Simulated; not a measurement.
# Collinear magnetic orders of NiTe2 (Melonite)

A self-consistent run ends on one state, which hangs on the start. Several orders of NiTe2 (Melonite) are therefore started and their energies compared.

Main program and level: unnamed code; PBE with U = 6 eV on Ni d; plane-wave spin-polarised DFT, collinear, default PAW files, self-consistent single point.

The database entry behind the starting cell differs from later determinations by our own check (c about 0.7 % long), so it need not match the best structure at ambient conditions.

In doubt: warnings of the run leave room for a lower electronic state (step 5), so energies may not be the lowest and differences between runs may mislead.

## 1. The structure

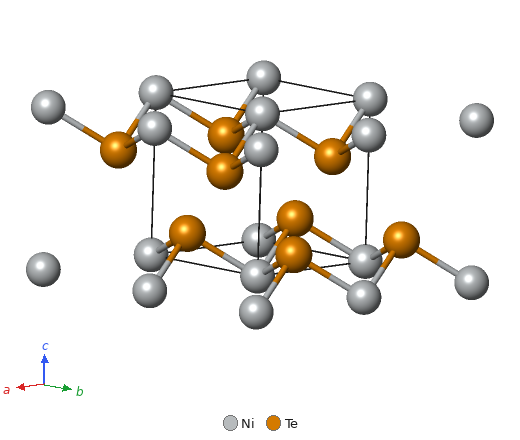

Start, viewed from a free direction; nickel light grey, tellurium orange. 2×2×1 cells are drawn. Bonds to atoms that aren't drawn are left out. Some periodic images of atoms are drawn too.

## 2. Start 1: ferro +

The first start has every moment pointing the same way.

input.yaml reads:

```yaml
crystal:
  lattice:
    - [3.861, 0.0, 0.0]
    - [-1.9305, 3.343724084, 0.0]
    - [0.0, 0.0, 5.297]
  atoms:
    - { symbol: Ni, position: [0.0, 0.0, 0.0], spin: 2.0 }
    - { symbol: Te, position: [0.3333333333, 0.6666666667, 0.25] }
    - { symbol: Te, position: [0.6666666667, 0.3333333333, 0.75] }
magnetization:
  spin_polarized: true
kpoints:
  mp_grid: { grid: [8, 8, 6] }
hamiltonian:
  xc: pbe
  hubbard: { sites: [{ species: Ni, l: d, u_eff: 6.0 }] }
scf:
  occupations: { method: fermi_dirac, width: 0.1 }
  lower_state_search: "off"
checkpoint:
  write: ground.run
  compress: false
  write_wavefunctions: false
  write_every: 100000
```

The run is started by

```bash
dft run input.yaml --threads 2 --pin off --max-ram 5120MiB --backend cpu --events-out ev --progress --plain --runs-dir out
```

Numbers of over 12 decimals in the logs are rounded to 6 here.

What it wrote:

```text
Ni: projections on atomic orbitals take those of the free atom [Ne] 3s2 3p6 3d8 4s2, of charge +0.00 (hamiltonian.pseudopotentials.projection_atoms); the dataset's partial waves leave at most 1.6e-6 of an orbital's norm unspanned inside its sphere
Te: projections on atomic orbitals take those of the free atom [Kr] 4d10 5s2 5p4, of charge +0.00 (hamiltonian.pseudopotentials.projection_atoms); the dataset's partial waves leave at most 7.8e-6 of an orbital's norm unspanned inside its sphere
Engine: dft, aarch64-unknown-linux-gnu
Pseudopotentials: kind: paw
Pseudopotential: Ni, paw, valence charge 18, recommended cutoff 420 eV (normal), Ni.paw
Pseudopotential: Te, paw, valence charge 16, recommended cutoff 420 eV (normal), Te.paw
Functional definition: PBE
  parameter kappa = 0.804
  parameter beta = 0.066725
  exchange = pbe_x(kappa = kappa, mu = beta*pi^2/3)
  correlation = pbe_c(beta = beta)
Crystal: 3 atoms, lattice volume = 68.385 Å³
Basis set: ecut = 420 eV, 1325 PW (Γ)
Bands: 32, of which v1, the nominal top of the filled ones, is band 25 counted from 1 (24 counted from 0)
Symmetry: 12 space group operations
Space group: P-3m1 (ITA 164), of the structure as read, at distance tolerance 4.1e-5 Å
Magnetic group: BNS 164.85 (UNI 1315), of the structure as read, at distance tolerance 4.1e-5 Å
k-points: 50 of 384
Non-local potential: Ni, projectors of the file, l = 0: 3, l = 1: 2, l = 2: 3, l = 3: 1
Non-local potential: Te, projectors of the file, l = 0: 2, l = 1: 2, l = 2: 2, l = 3: 2
PAW form: soft (Blöchl's): semilocal exchange-correlation on the pseudo side does not see the compensation charge
PAW one-centre angular grid: Ni, 590 points (default); XC on 64 Gauss nodes
PAW one-centre angular grid: Te, 590 points (default); XC on 64 Gauss nodes
Initial density: superposition of atomic densities (chi_scale 0.1, normalization cell)
Starting moments: Σ|m| = 2 μB on 1 of 3 sites
Initial wavefunctions: pseudopotential atomic-orbital guess
Functional: x = pbe(κ = 0.804, μ = 0.219515), c = pbe(β = 0.066725)
SCF iter   1: F=—  HF=-19798.796174 eV  |F-HF|=—  |Δ(HF+E_count)|=         —  Δρ=1.76e-1 (↑2.03e-2 ↓1.76e-1)  dr2=1.91e1  dr2_m=5.57e0  M=0.207 μB ∫|m|=0.381 μB  β_m=0.30  ethr=3.10e-3  ⟨swp⟩=6.8  Hψ=13503  notcnv=0  defer=28
preconditioner: auto → Kerker (q_TF=auto, 2.590 Å⁻¹)  [metal: Δε(μ)=0.024 eV  Ē_g=11.053 eV  σ=0.100 eV  W_gap=0.06  n_scr=22 (ndim 8)  ℏωp=21.1 eV  f_vac=0.004  D(μ)=1.54/eV (n_scr^D=8)]
spin=Collinear: Kerker preconditioning applied to the charge; magnetization (m = ρ↑ − ρ↓) channel mixes plain (no charge-response kernel on spin).
SCF iter   2: F=—  HF=-19797.392186 eV  |F-HF|=—  |Δ(HF+E_count)|=    1.40e0  Δρ=7.92e-2 (↑7.92e-2 ↓6.34e-2)  dr2=1.32e0  dr2_m=2.96e0  M=0.541 μB ∫|m|=0.891 μB  β_m=0.30  ethr=3.10e-3  ⟨swp⟩=3.5  Hψ=7691  notcnv=0  defer=100
Mixer restart at iter 2: flushing history
spin-set hold released at iteration 2 (the charge has settled, or the pull on large starting moments outlasts its swing): the magnetisation degrees of freedom join the quasi-Newton model from the next iteration; the mixer history was flushed
SCF iter   3: F=—  HF=-19797.562815 eV  |F-HF|=—  |Δ(HF+E_count)|=   1.71e-1  Δρ=7.18e-2 (↑4.76e-2 ↓7.18e-2)  dr2=1.92e0  dr2_m=2.15e0  M=0.423 μB ∫|m|=0.702 μB  β_m=0.65  ethr=2.63e-3  ⟨swp⟩=2.0  Hψ=5331  notcnv=0  defer=100
SCF iter   4: F=—  HF=-19797.764813 eV  |F-HF|=—  |Δ(HF+E_count)|=   2.02e-1  Δρ=4.20e-2 (↑4.20e-2 ↓1.25e-2)  dr2=7.00e-1  dr2_m=2.53e-1  M=0.417 μB ∫|m|=0.725 μB  β_m=0.75  ethr=2.63e-3  ⟨swp⟩=3.0  Hψ=4497  notcnv=0  defer=100
SCF iter   5: F=—  HF=-19797.779408 eV  |F-HF|=—  |Δ(HF+E_count)|=   1.46e-2  Δρ=2.31e-2 (↑1.44e-2 ↓2.31e-2)  dr2=6.64e-1  dr2_m=1.33e-2  M=0.344 μB ∫|m|=0.602 μB  β_m=0.87  ethr=1.40e-3  ⟨swp⟩=2.2  Hψ=5846  notcnv=0  defer=100
SCF iter   6: F=—  HF=-19797.729278 eV  |F-HF|=—  |Δ(HF+E_count)|=   5.01e-2  Δρ=3.74e-3 (↑3.74e-3 ↓3.51e-3)  dr2=3.29e-2  dr2_m=2.74e-5  M=0.315 μB ∫|m|=0.530 μB  β_m=0.80  ethr=1.33e-3  ⟨swp⟩=2.0  Hψ=4387  notcnv=0  defer=100
SCF iter   7: F=—  HF=-19797.733605 eV  |F-HF|=—  |Δ(HF+E_count)|=   4.33e-3  Δρ=4.25e-3 (↑3.48e-3 ↓4.25e-3)  dr2=3.71e-2  dr2_m=1.05e-4  M=0.313 μB ∫|m|=0.529 μB  β_m=0.90  ethr=6.58e-5  ⟨swp⟩=1.0  Hψ=3982  notcnv=0  defer=100
SCF iter   8: F=—  HF=-19797.731002 eV  |F-HF|=—  |Δ(HF+E_count)|=   2.60e-3  Δρ=3.70e-4 (↑1.72e-4 ↓3.70e-4)  dr2=1.87e-4  dr2_m=1.54e-5  M=0.327 μB ∫|m|=0.554 μB  β_m=0.87  ethr=6.58e-5  ⟨swp⟩=1.7  Hψ=3412  notcnv=0  defer=100
SCF iter   9: F=—  HF=-19797.731231 eV  |F-HF|=—  |Δ(HF+E_count)|=   2.29e-4  Δρ=7.93e-4 (↑1.11e-4 ↓7.93e-4)  dr2=4.24e-4  dr2_m=8.25e-5  M=0.332 μB ∫|m|=0.562 μB  β_m=0.87  ethr=3.75e-7  ⟨swp⟩=2.1  Hψ=5233  notcnv=0  defer=100
SCF iter  10: F=—  HF=-19797.731347 eV  |F-HF|=—  |Δ(HF+E_count)|=   1.17e-4  Δρ=4.93e-4 (↑1.98e-4 ↓4.93e-4)  dr2=6.22e-5  dr2_m=7.35e-5  M=0.337 μB ∫|m|=0.572 μB  β_m=0.93  ethr=3.75e-7  ⟨swp⟩=2.0  Hψ=3946  notcnv=0  defer=100
SCF iter  11: F=—  HF=-19797.731501 eV  |F-HF|=—  |Δ(HF+E_count)|=   1.53e-4  Δρ=3.13e-4 (↑3.13e-4 ↓9.35e-5)  dr2=3.89e-5  dr2_m=2.48e-5  M=0.345 μB ∫|m|=0.590 μB  β_m=0.97  ethr=1.24e-7  ⟨swp⟩=2.7  Hψ=6031  notcnv=0  defer=100
SCF iter  12: F=—  HF=-19797.731624 eV  |F-HF|=—  |Δ(HF+E_count)|=   1.24e-4  Δρ=2.25e-4 (↑6.25e-5 ↓2.25e-4)  dr2=4.97e-5  dr2_m=5.60e-6  M=0.366 μB ∫|m|=0.638 μB  β_m=0.98  ethr=7.77e-8  ⟨swp⟩=3.0  Hψ=6282  notcnv=0  defer=100
SCF iter  13: F=—  HF=-19797.731634 eV  |F-HF|=—  |Δ(HF+E_count)|=   9.32e-6  Δρ=3.58e-5 (↑3.08e-5 ↓3.58e-5)  dr2=1.24e-6  dr2_m=5.49e-7  M=0.361 μB ∫|m|=0.626 μB  β_m=0.99  ethr=7.77e-8  ⟨swp⟩=2.0  Hψ=5017  notcnv=0  defer=100
SCF iter  14: F=—  HF=-19797.731636 eV  |F-HF|=—  |Δ(HF+E_count)|=   1.91e-6  Δρ=2.03e-5 (↑1.49e-5 ↓2.03e-5)  dr2=4.05e-7  dr2_m=1.40e-7  M=0.364 μB ∫|m|=0.632 μB  β_m=1.00  ethr=2.48e-9  ⟨swp⟩=2.7  Hψ=6053  notcnv=0  defer=100
SCF iter  15: F=—  HF=-19797.731636 eV  |F-HF|=—  |Δ(HF+E_count)|=   5.68e-7  Δρ=8.41e-6 (↑8.41e-6 ↓8.18e-6)  dr2=1.63e-7  dr2_m=9.42e-11  M=0.363 μB ∫|m|=0.630 μB  β_m=0.92  ethr=8.11e-10  ⟨swp⟩=2.2  Hψ=5536  notcnv=0  defer=100
SCF iter  16: F=—  HF=-19797.731636 eV  |F-HF|=—  |Δ(HF+E_count)|=   1.71e-8  Δρ=9.08e-6 (↑6.89e-6 ↓9.08e-6)  dr2=1.46e-7  dr2_m=8.16e-10  M=0.363 μB ∫|m|=0.630 μB  β_m=0.74  ethr=2.00e-10  ⟨swp⟩=2.9  Hψ=6452  notcnv=0
iter 17 met the thresholds in force, and the SCF goes on: an eigenvalue changes by 1.40 meV, over its tolerance of 0.50 meV (output.eigenvalues, Limitations)
SCF iter  17: F=-19797.731636 eV  HF=-19797.731636 eV  |F-HF|=4.22e-8  |Δ(HF+E_count)|=   1.05e-8  Δρ=4.58e-6 (↑4.58e-6 ↓4.06e-6)  dr2=4.58e-8  dr2_m=7.67e-11  M=0.363 μB ∫|m|=0.630 μB  β_m=0.87  ethr=2.00e-10  ⟨swp⟩=1.0  Hψ=6709  notcnv=0
SCF iter  18: F=-19797.731636 eV  HF=-19797.731636 eV  |F-HF|=5.02e-9  |Δ(HF+E_count)|=  1.82e-10  Δρ=1.51e-6 (↑1.47e-6 ↓1.51e-6)  dr2=5.13e-9  dr2_m=2.50e-12  M=0.363 μB ∫|m|=0.630 μB  ethr=9.17e-11  ⟨swp⟩=1.0  Hψ=6721  notcnv=0
SCF 1 converged in 18 iterations: F = -19797.731636 eV  dr2 = 5.13e-9
  greatest PAW one-centre occupation: 1.002 electrons in one spin orbital (limit 2), on the Ni atom at site 0 (counted from 0), in its partial waves of l = 1
SCF converged after 18 iterations
an eigenvalue changed by more than its tolerance at an iteration that met the thresholds in force, so the SCF went on 1 time: the last check found none over its tolerance
Magnetization: 0.3628 μB (25.1814 up, 24.8186 down)
Absolute magnetization: 0.6328 μB (∫|ρ↑−ρ↓|, with the PAW one-centre terms)
Spin contamination: 0.1049 ħ² per cell (⟨S²⟩ above its minimum at these occupations)
Per-site moments (μB) at R_I (Å): [(0.458750, 1.069541), (-0.027981, 1.069541), (-0.027981, 1.069541)]
Free energy (F): -19797.731636 eV
Harris-Foulkes:  -19797.731636 eV  (|F-HF|=5.02e-9)
Internal energy: -19797.682815 eV  (E = F + TS)
E sigma→0 (E₀):  -19797.707225 eV
Entropy (-TS):   -0.048822 eV (-16.274 meV/atom)
Fermi energy:    12.141610 eV
--- Per-component energies (eV) ---
  E_band       = -824.097573
  E_kinetic    = 647.876976
  E_local      = -7050.801001  (includes V_loc(G=0)·N_el)
  E_nonlocal   = 24.271647
  E_hartree    = 3597.184595
  E_xc         = -333.473300
  E_vxc        = -317.835511  (∫ρ·V_xc dr)
  E_hubbard    = 2.349516  (on-site DFT+U / exact-exchange correction)
  E_vhub       = -22.208220  (the Hubbard potential's part of the band-sum identity)
  E_paw        = -10962.564407  (= ΣΔE_a)
  E_vpaw       = -1299.764567  (= ΣTr[D̂ρ^β])
  E_aug_tail   = 0.000191  (compensation charges beyond the density's cutoff)
  E_ewald      = -5722.527031
  E_smearing   = -0.048822  (= −TS)
  E_closure    = 0.000000  (closes the sum)
  Σ components = -19797.731636   (vs F -19797.731636, Δ=0.00e0)
Occupation matrices written to <dir>
```

Wall time 9.4 s (2 threads of Arm Neoverse V2, shared host); peak memory 0.47 GiB.

The column dr2 measures how far the density is from self-consistency, as an energy; F and HF (Harris–Foulkes) agree once it is small.

Site moment by atom:

```
atom  site moment (μB)
 Ni1             0.459
 Te2            -0.028
 Te3            -0.028
```

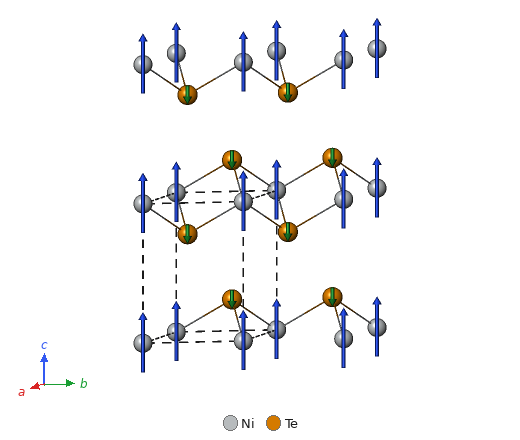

Site moment as arrows, the longest 0.459 μB. Up and down stand for the sign. Arrows give size and sign along the axis of quantisation, drawn up and down the page. Each arrow also spans its atom, so small moments look longer than they are. The two directions have two colours. Bonds to atoms that aren't drawn are left out. 1×2×2 cells are drawn. Some periodic images of atoms are drawn too.

The run ends ferromagnetic, with moments up to 0.459 μB.

## 3. Start 2: antiferro q=(0,1/2,1/2) +−

Wavevectors q are in fractions of the reciprocal vectors of the first cell as typed.

Now an order with opposed moments, at the same cutoff and smearing.

The cell is doubled to 6 atoms to hold this order.

input.yaml, the sections that differ from step 2:

```yaml
crystal:
  lattice:
    - [3.861, 0.0, 0.0]
    - [-3.861, 6.687448168, 0.0]
    - [-1.9305, 3.343724084, 5.297]
  atoms:
    - { symbol: Ni, position: [0.0, 0.0, 0.0], spin: 2.0 }
    - { symbol: Ni, position: [0.0, 0.5, 0.0], spin: -2.0 }
    - { symbol: Te, position: [0.3333333333, 0.2083333333, 0.25] }
    - { symbol: Te, position: [0.3333333333, 0.7083333333, 0.25] }
    - { symbol: Te, position: [0.6666666667, 0.7916666666, 0.75] }
    - { symbol: Te, position: [0.6666666667, 0.2916666666, 0.75] }
kpoints:
  mp_grid: { grid: [10, 5, 10] }
# magnetization, hamiltonian, scf, checkpoint: as in step 2
```

What it wrote:

```text
[...]
Crystal: 6 atoms, lattice volume = 136.770 Å³
Basis set: ecut = 420 eV, 2657 PW (Γ)
Bands: 63, of which v1, the nominal top of the filled ones, is band 50 counted from 1 (49 counted from 0)
Symmetry: 4 space group operations
[...]
k-points: 141 of 500
[...]
Starting moments: Σ|m| = 4 μB on 2 of 6 sites
Starting magnetic order: antiferromagnet; a translation exchanges its spin sublattices: spin-degenerate at every k-point
[...]
SCF iter   1: F=—  HF=-39597.576328 eV  |F-HF|=—  |Δ(HF+E_count)|=         —  Δρ=1.24e-1 (↑1.24e-1 ↓1.24e-1)  dr2=3.79e1  dr2_m=1.10e1  M=0.000 μB ∫|m|=0.777 μB  β_m=0.30  ethr=3.10e-3  ⟨swp⟩=6.6  Hψ=34253  notcnv=0  defer=168
[...]
SCF iter  32: F=-39595.445625 eV  HF=-39595.445625 eV  |F-HF|=1.55e-8  |Δ(HF+E_count)|=   2.18e-9  Δρ=1.92e-6 (↑1.92e-6 ↓1.92e-6)  dr2=1.95e-8  dr2_m=5.88e-11  M=0.000 μB ∫|m|=0.004 μB  ethr=2.55e-12  ⟨swp⟩=1.0  Hψ=36040  notcnv=0
SCF 1 converged in 32 iterations: F = -39595.445625 eV  dr2 = 1.95e-8
[...]
SCF converged after 32 iterations
[...]
Magnetization: 0.0000 μB (50.0000 up, 50.0000 down)
Absolute magnetization: 0.0043 μB (∫|ρ↑−ρ↓|, with the PAW one-centre terms)
[...]
Per-site moments (μB) at R_I (Å): [(-0.00157024, 1.069541), (0.00157024, 1.069541), (-4.96097345622093e-5, 1.069541), (4.960973456220923e-5, 1.069541), (-4.960973456230309e-5, 1.069541), (4.960973456230306e-5, 1.069541)]
Free energy (F): -39595.445625 eV
[...]
Internal energy: -39595.338579 eV  (E = F + TS)
E sigma→0 (E₀):  -39595.392102 eV
Entropy (-TS):   -0.107046 eV (-17.841 meV/atom)
Fermi energy:    12.124619 eV
[...]
Occupation matrices written to <dir>
```

It took 1.9 min on 2 threads; peak memory 1.8 GiB; 3.7 min of CPU time.

Site moment by atom:

```
atom  site moment (μB)
 Ni1           -0.0016
 Ni2            0.0016
 Te3            0.0000
 Te4            0.0000
 Te5            0.0000
 Te6            0.0000
```

The run ends non-magnetic by the rule used here (no moment over 0.15 μB; the largest is 0.002), 2.94 meV an atom above the first run in free energy.

## 4. Start 3: antiferro q=(0,0,1/2) +−

A self-consistent run from these starting moments shows which magnetic state they lead to.

The cell is doubled to 6 atoms to hold this order.

This run holds the same structure in another cell (b 7.722 → 3.861 Å, c 6.555 → 10.594 Å, α 53.9 → 90.0°, β 107.1 → 90.0°).

input.yaml, the sections that differ from step 3:

```yaml
crystal:
  lattice:
    - [3.861, 0.0, 0.0]
    - [-1.9305, 3.343724084, 0.0]
    - [0.0, 0.0, 10.594]
  atoms:
    - { symbol: Ni, position: [0.0, 0.0, 0.0], spin: 2.0 }
    - { symbol: Ni, position: [0.0, 0.0, 0.5], spin: -2.0 }
    - { symbol: Te, position: [0.3333333333, 0.6666666667, 0.125] }
    - { symbol: Te, position: [0.3333333333, 0.6666666667, 0.625] }
    - { symbol: Te, position: [0.6666666667, 0.3333333333, 0.375] }
    - { symbol: Te, position: [0.6666666667, 0.3333333333, 0.875] }
kpoints:
  mp_grid: { grid: [8, 8, 3] }
# magnetization, hamiltonian, scf, checkpoint: as in step 3
```

What it wrote:

```text
[...]
Crystal: 6 atoms, lattice volume = 136.770 Å³
Basis set: ecut = 420 eV, 2687 PW (Γ)
Bands: 63, of which v1, the nominal top of the filled ones, is band 50 counted from 1 (49 counted from 0)
[... 1 set-up line left out ...]
[...]
k-points: 25 of 192
[...]
Starting moments: Σ|m| = 4 μB on 2 of 6 sites
[...]
Free energy (F): -39595.444112 eV
[...]
Internal energy: -39595.326484 eV  (E = F + TS)
E sigma→0 (E₀):  -39595.385298 eV
Entropy (-TS):   -0.117628 eV (-19.605 meV/atom)
Fermi energy:    12.093870 eV
[...]
Occupation matrices written to <dir>
[key lines of the parts left out:]
SCF converged after 17 iterations
Magnetization: 0.0000 μB (50.0000 up, 50.0000 down)
```

The job ended after 9.7 s (2 threads; peak memory 0.66 GiB).

The site moment vanishes on all atoms.

The run ends non-magnetic by the rule used here (no moment over 0.15 μB; the largest is 0.000), 3.19 meV an atom above the first run in free energy.

## 5. Order 4, typed as antiferro q=(0,1/2,0) +−

A self-consistent run from these starting moments shows which magnetic state they lead to.

The cell is doubled to 6 atoms to hold this order.

This run holds the same structure in another cell (b 3.861 → 7.722 Å, c 10.594 → 5.297 Å).

input.yaml, the sections that differ from step 4:

```yaml
crystal:
  lattice:
    - [3.861, 0.0, 0.0]
    - [-3.861, 6.687448168, 0.0]
    - [0.0, 0.0, 5.297]
  atoms:
    - { symbol: Ni, position: [0.0, 0.0, 0.0], spin: 2.0 }
    - { symbol: Ni, position: [0.0, 0.5, 0.0], spin: -2.0 }
    - { symbol: Te, position: [0.3333333333, 0.3333333334, 0.25] }
    - { symbol: Te, position: [0.3333333333, 0.8333333333, 0.25] }
    - { symbol: Te, position: [0.6666666667, 0.1666666666, 0.75] }
    - { symbol: Te, position: [0.6666666667, 0.6666666666, 0.75] }
kpoints:
  mp_grid: { grid: [8, 4, 6] }
# magnetization, hamiltonian, scf, checkpoint: as in step 4
```

What it wrote:

```text
[...]
Crystal: 6 atoms, lattice volume = 136.770 Å³
Basis set: ecut = 420 eV, 2663 PW (Γ)
Bands: 63, of which v1, the nominal top of the filled ones, is band 50 counted from 1 (49 counted from 0)
[... 1 set-up line left out ...]
[...]
k-points: 66 of 192
[...]
Starting moments: Σ|m| = 4 μB on 2 of 6 sites
[...]
Free energy (F): -39595.444112 eV
[...]
Internal energy: -39595.326484 eV  (E = F + TS)
E sigma→0 (E₀):  -39595.385298 eV
Entropy (-TS):   -0.117628 eV (-19.605 meV/atom)
Fermi energy:    12.093863 eV
[...]
Occupation matrices written to <dir>
[key lines of the parts left out:]
SCF converged after 31 iterations
Magnetization: -0.0000 μB (50.0000 up, 50.0000 down)
```

Elapsed: 96 s, on 2 threads; peak memory 1.1 GiB.

The run ends non-magnetic by the rule used here (no moment over 0.15 μB; the largest is 0.000), 3.19 meV an atom above the first run in free energy.

## 6. The states side by side

Lowest of the starts tried; no proof of the ground state; «order kept» is no where a typed moment turned over or fell under 0.15 μB. Ranking, by row:

```
               typed order    final state  order kept  energy over the lowest (meV an atom)  energy (meV a magnetic atom)  largest moment (μB)  net moment (μB a cell)  atoms
                   ferro +  ferromagnetic         yes                                     0                             0                0.459                   0.363      3
antiferro q=(0,1/2,1/2) +-   non-magnetic          no                                 2.941                         8.824                0.002                       0      6
  antiferro q=(0,1/2,0) +-   non-magnetic          no                                 3.193                          9.58                    0                       0      6
  antiferro q=(0,0,1/2) +-   non-magnetic          no                                 3.193                          9.58                    0                       0      6
```

## 7. Results

```
lowest state found                : ferromagnetic (typed ferro +)
largest site moment in that state : 0.459 μB
net moment a cell in that state   : 0.36 μB
next state                        : non-magnetic, 8.82 meV a magnetic atom higher
```

**Reading.** Of the runs that finished, the ferromagnetic state from the start «ferro +» lies lowest, with moments up to 0.459 μB, 8.8 meV a magnetic atom below the next, a non-magnetic state. That difference is the free energy gained by forming the moments at this smearing; at zero width it is larger. 3 of 4 starts lost or turned typed moments, so their energies belong to the state reached, not the one typed. These are free energies at a smearing of 0.1 eV.

What this leaves open: The k meshes of the cells are not all equivalent, which blurs small differences. Only free energies at a smearing of 0.1 eV are compared; with states at the Fermi level the differences shift at zero width. Only the starts of this study were tried, which is no proof of the ground state: further patterns and wavevectors are not in the ranking. The cell is a database entry; whether it is the phase that this substance takes at low temperature was not checked, so the results belong to this structure alone. The program's own search for lower states was off in the run that this rests on. This state has no gap, for one spin at least. Whether the real crystal is a metal was not checked: correlation or a distortion that this level or cell lacks can open a gap in such compounds, and a U can create order in a metal.

[Logs and program files are shortened in this print: banners, set-up blocks, solver, clock and traceback lines can be left out without a mark of their own.]

[Logs are printed without paths, hosts, clocks, repeated set-up lines and the standing remarks that a program may print on its own settings, such as how far it seeks lower states.]

[Hosts, paths, dates, database ids (printed as entryN), source tags and the programs' standing remarks are cut or masked in the printed files.]

[Where a cell is said to come from a database of computed structures, the database is the Materials Project.]
